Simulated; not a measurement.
**Hf$_{4}$CN$_{4}$: single-point calculation (part 1 of 2)**

The run: single-point calculation of Hf$_{4}$CN$_{4}$ (slab, 9 atoms in the cell). Method and program: DFT PBEsol, scalar-relativistic, plane waves, PAW, no spin polarisation.

The structure derives from an entry of the Crystallography Open Database. It belongs to a series of runs on one base structure; here: C lifted by +3.00 A from its best place. Figures and captions count atoms from 1; the log counts them from 0 in places.

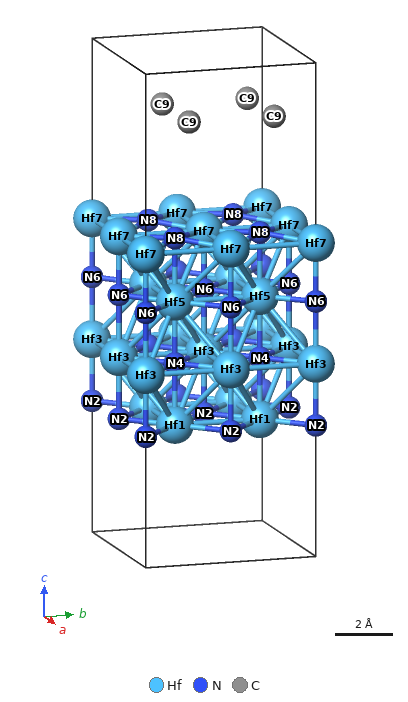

Fig. 1: The structure (ball-and-stick view of the 2 × 2 repeat of the cell, with the vacuum cut short, seen slightly off an axis; atoms are numbered from 1 in the order of the input). An atom can appear more than once, as a periodic image.

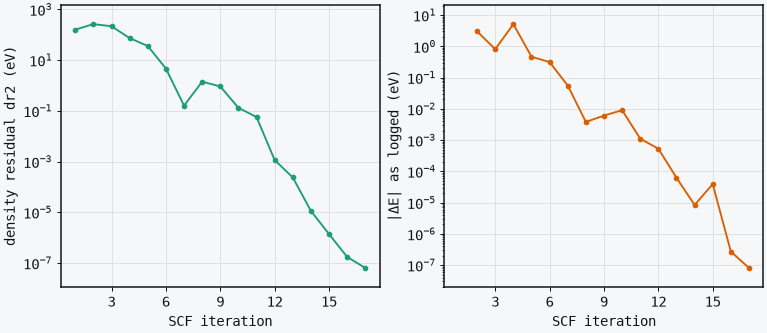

Fig. 2: Convergence of the self-consistent field: density residual dr2 and size of the energy change against the SCF iteration. The residual comes down, with one marked jump up, by a factor of about 9, at step 8.

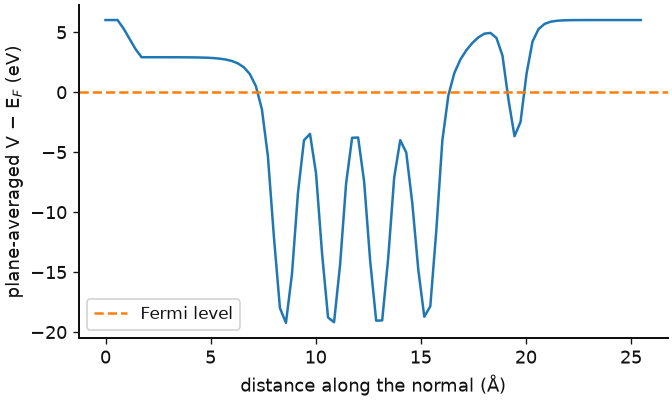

Fig. 3: Plane average of the electrostatic potential energy of an electron across the cell, from the Fermi level. The vacuum level lies 6.01 eV above the Fermi level on the upper side and 2.91 eV on the lower.

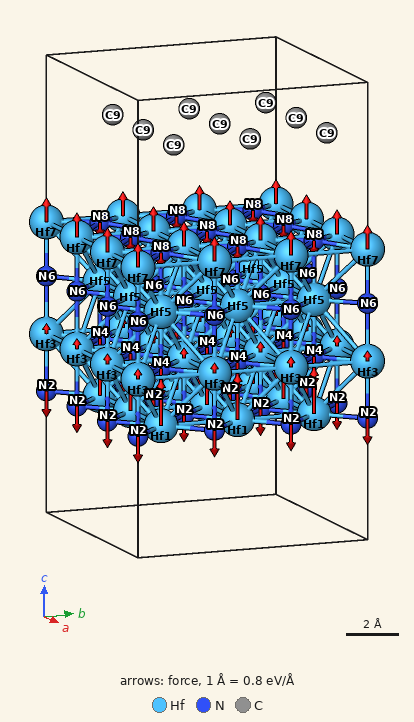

Fig. 4: Forces on the atoms as red arrows (ball-and-stick view of the 3 × 3 repeat of the cell, with the vacuum cut short, seen slightly off an axis; atoms are numbered from 1 in the order of the input); the smallest are left out. The largest act on Hf1 (1.48 eV/Å); N4 (0.97 eV/Å); N2 (0.86 eV/Å); Hf7 (0.79 eV/Å), among others. The geometry is not a stationary point of this energy.

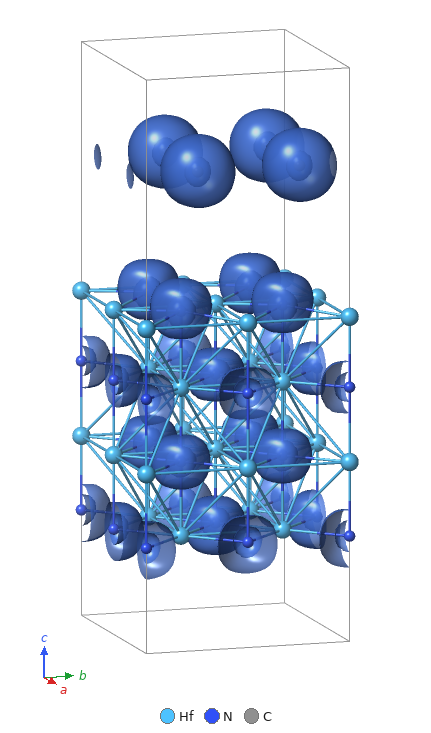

Fig. 5: Isosurface of the electron localisation function at 0.7 (blue), seen slightly off an axis. Only the valence region is drawn (cores and ρ < 0.01 e/Å³ removed). Sticks mark near contacts. Along the contacts the grid gives the following. Hf–N (2.14 Å): the ELF is about 0.20 at the midpoint (no shared pair; the contact is polar). Hf–Hf (3.12 Å): the ELF is about 0.20 at the midpoint (no localised pair between them). The fields are those of the smooth PAW valence density.

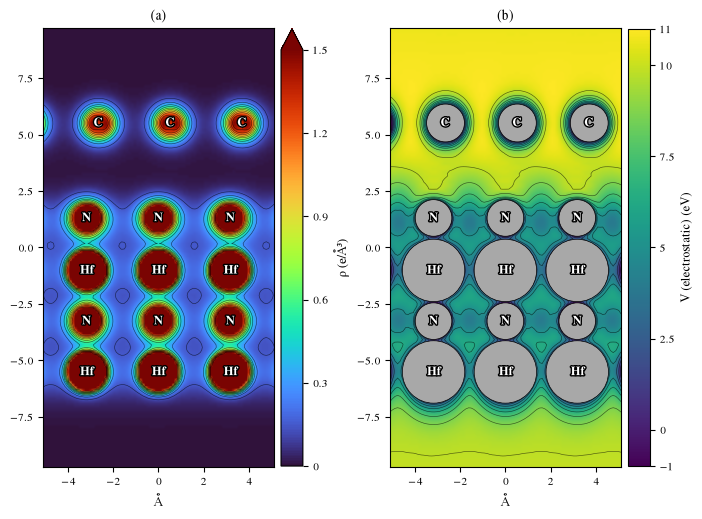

Fig. 6: (a) valence charge density (pseudo); (b) electrostatic potential energy of an electron on the (100) plane of the calculation cell, a cut from vacuum to vacuum. Grey discs, where drawn, cover atomic cores. Atoms in the plane: Hf, N and C. C–C (3.18 Å): ρ at the midpoint is about 0.07 e/Å³. Hf–N (2.25 Å): ρ at the midpoint is about 0.52 e/Å³. Hf–N (2.32 Å): ρ at the midpoint is about 0.46 e/Å³. Hf–Hf (3.18 Å): ρ is about 0.2 e/Å³ halfway. The density dies away to nearly zero in the vacuum.

The input that produced these results follows, with the program's output.

The input:
```yaml
crystal:
  lattice:
    - [3.1830776023, 0.0, 0.0]
    - [0.0, 3.1830776023, 0.0]
    - [0.0, 0.0, 25.752327273]
  atoms:
    - { symbol: Hf, position: [0.5, 0.5, 0.330067256] }
    - { symbol: "N", position: [0.0, 0.0, 0.330067256] }
    - { symbol: Hf, position: [0.0, 0.0, 0.4174681241] }
    - { symbol: "N", position: [0.5, 0.5, 0.4174681241] }
    - { symbol: Hf, position: [0.5, 0.5, 0.5047187379] }
    - { symbol: "N", position: [0.0, 0.0, 0.505813582] }
    - { symbol: Hf, position: [0.0, 0.0, 0.5887746984] }
    - { symbol: "N", position: [0.5, 0.5, 0.5949915616] }
    - { symbol: C, position: [0.5, 0.6666666667, 0.758361523] }
basis:
  ecutwfc: 420
kpoints:
  mp_grid: { grid: [9, 9, 1] }
hamiltonian:
  xc: pbesol
scf:
  occupations: { method: gaussian, width: 0.1 }
output:
  forces: true
  stress: true
  eigenvalues: true
  write_density: true
  write_potential: true
  elf: true
  volumetric_format: npy
efield:
  axis: 3
  dipole_correction: true
  ramp_width: 0.04
```

Run as:
```bash
dft run input.yaml --threads 2 --pin off --max-ram 5120MiB --backend cpu --events-out ev --progress --plain --runs-dir out
```

Output:
```
Engine: dft, x86_64-unknown-linux-gnu
Pseudopotentials: kind: paw
Pseudopotential: Hf, paw, valence charge 26, recommended cutoff 420 eV (normal), Hf.paw
Pseudopotential: N, paw, valence charge 5, recommended cutoff 420 eV (normal), N.paw
Pseudopotential: C, paw, valence charge 4, recommended cutoff 420 eV (normal), C.paw
Functional definition: PBEsol
  exchange = pbesol_x
  correlation = pbesol_c
Crystal: 9 atoms, lattice volume = 260.922 Å³
Basis set: ecut = 420 eV, 5135 PW (Γ), exchange–correlation on 48×48×360 points (8 copies of the dense FFT grid, shifted against one another)
Bands: 77, of which v1, the nominal top of the filled ones, is band 64 counted from 1 (63 counted from 0)
Symmetry: 2 space group operations
Space group: Pm (ITA 6), of the structure as read, at distance tolerance 6.4e-5 Å
k-points: 25 of 81 (time reversal used)
Non-local potential: Hf, projectors of the file, l = 0: 3, l = 1: 2, l = 2: 2, l = 3: 3
Non-local potential: N, projectors of the file, l = 0: 2, l = 1: 2, l = 2: 1
Non-local potential: C, projectors of the file, l = 0: 2, l = 1: 2, l = 2: 1
PAW form: soft (Blöchl's): semilocal exchange-correlation on the pseudo side does not see the compensation charge
PAW frozen core: Hf, regenerated for the run's functional, and the local potential with it (the file was generated under x = pbe(κ = 0.804, μ = 0.2195149727645171), c = pbe(β = 0.06672455060314922))
PAW frozen core: N, regenerated for the run's functional, and the local potential with it (the file was generated under x = pbe(κ = 0.804, μ = 0.2195149727645171), c = pbe(β = 0.06672455060314922))
PAW frozen core: C, regenerated for the run's functional, and the local potential with it (the file was generated under x = pbe(κ = 0.804, μ = 0.2195149727645171), c = pbe(β = 0.06672455060314922))
PAW one-centre angular grid: Hf, 590 points (default); XC on 64 Gauss nodes
PAW one-centre angular grid: N, 110 points (default); XC on 64 Gauss nodes
PAW one-centre angular grid: C, 110 points (default); XC on 64 Gauss nodes
Initial density: superposition of atomic densities (neutral atoms: chi_scale 0, normalization atom), corrected by the library's trained network
Initial wavefunctions: pseudopotential atomic-orbital guess
Functional: x = pbesol(κ = 0.804, μ = 0.12345679012345678), c = pbesol(β = 0.046)
```

Time and hardware: the PBEsol single point behind this (9 atoms in its input) needed 36 s (wall time) on 2 threads of Intel Xeon Platinum 8375C (Ice Lake), with a peak memory of 0.81 GiB. The host was shared with other jobs. The program was a development build.
